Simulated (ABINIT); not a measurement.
Related calculations, starting from GaN (F-43m).

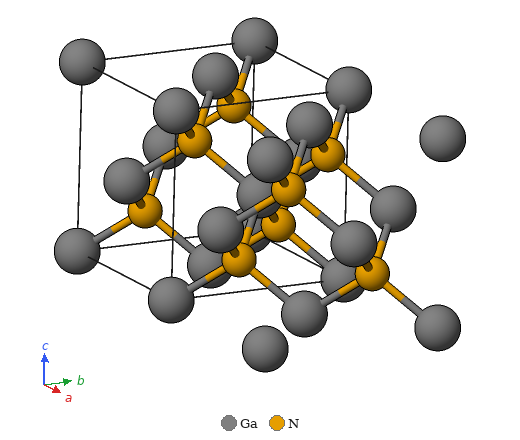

The structure (gallium grey, nitrogen orange). Bonds to atoms that aren't drawn are left out. 2×1×1 conventional cells are drawn. Some periodic images of atoms are drawn too.

It takes space group F-43m (No. 216, cubic). The conventional cell has a = 4.507 Å, b = 4.507 Å, c = 4.507 Å, α = 90.00°, β = 90.00°, γ = 90.00°. Nearest to Ga lie 4 N at 1.95 Å. Nearest to N lie 4 Ga at 1.95 Å. Farther neighbours and most contacts between anions are not listed.

```xyz
2
Lattice="0.0000 2.2535 2.2535 2.2535 0.0000 2.2535 2.2535 2.2535 0.0000" Properties=species:S:1:pos:R:3 pbc="T T T"
Ga    0.0000    0.0000    0.0000
N     3.3803    3.3803    3.3803
```

The cell and positions are those that the Materials Project relaxed with its own functionals (PBE, PBE+U or r2SCAN), kept fixed. This is not the form that GaN usually takes at ambient conditions.

One G0W0 run on LDA (6×6×6 mesh, 91 bands, screening to 179.6 eV, Godby-Needs plasmon pole) corrected all points of the mesh. The rows give the highest filled level at some of them and its correction, each set counted from its own valence top. Program: ABINIT 10.8.3.

```csv
k point,LDA level (eV),correction (eV)
"(-0.333, 0.500, 0.167)",-3.465,-0.265
"(-0.333, 0.333, 0.167)",-2.397,-0.167
"(0.333, 0.333, 0.000)",-2.138,-0.155
"(-0.333, 0.333, 0.000)",-1.831,-0.130
"(0.333, 0.167, 0.000)",-1.378,-0.106
"(0.167, 0.000, 0.000)",-0.2735,-0.021
```

Question: Fit the values against the LDA level by a straight line and predict the withheld point, (0.167, 0.167, 0.000) (LDA level = -0.7994). How good is the prediction?

Least squares: the means are x = -1.914 and y = -0.141 eV; Σ(x − x̄)(y − ȳ) = 0.4245 and Σ(x − x̄)² = 5.674, so the slope is 0.07482.

correction: 0.002 +0.0748 x eV, with an r.m.s. residual of 0.006 eV. It predicts -0.057 eV; the run gave -0.066 eV, a miss of −0.009 eV, 4 % of the range of the series. The prediction is good.

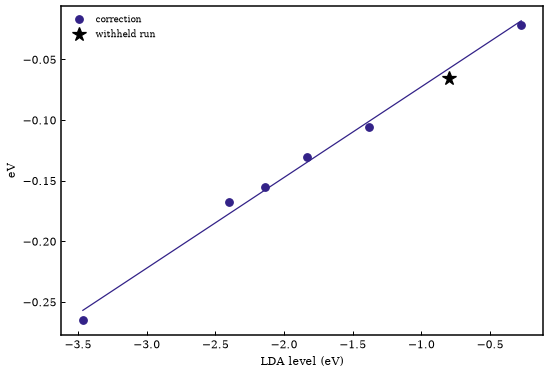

The fit and the withheld run.

A rigid shift has slope zero. Here the highest filled band is stretched by 7.5 %, and over these points the correction spans 0.24 eV.

Limits: not at the basis limit; no spin-orbit coupling.

Wall times in the study that this comes from, which may hold more runs than are used here (ABINIT, LDA, GaN, 2 atoms, cutoff 45 Ha), all on 4 MPI ranks of Arm Neoverse V1, shared host:

| run | k-mesh | bands | screening cutoff | frequencies | wall time |
| --- | --- | --- | --- | --- | --- |
| SCF | 8×8×8 | – | – | – | 15 s |
| states at fixed density | 6×6×6 | 99 | – | – | 40 s |
| screening | 6×6×6 | 91 | 6.6 Ha | plasmon pole | 85 s |
| G0W0 self-energy | 6×6×6 | 91 | 6.6 Ha | plasmon pole | 4.4 min |

Each time is that of one step. Some steps read the files of earlier runs, which need not all be listed here.

[Paths, hosts, dates, memory and timing lines, banners, echoed tables and standing remarks are left out of the program output.]

[Logs are printed without paths, hosts, clocks, repeated set-up lines and the standing remarks that a program may print on its own settings, such as how far it seeks lower states.]

[Runs of the session that timed out or met a known fault of the program may be left out.]

[Hosts, paths, dates, database ids (printed as entryN), source tags and the programs' standing remarks are cut or masked in the printed files.]

[G0W0 gaps are taken among the corrected bands and points alone; a level outside them can change the order at an edge.]

[Where the unnamed code stands beside ABINIT at settings called matched, ABINIT's density can come from a denser mesh and the files from another edition; pairs whose starting gaps differed by over 0.03 eV were left out, so agreement reads better than it is.]
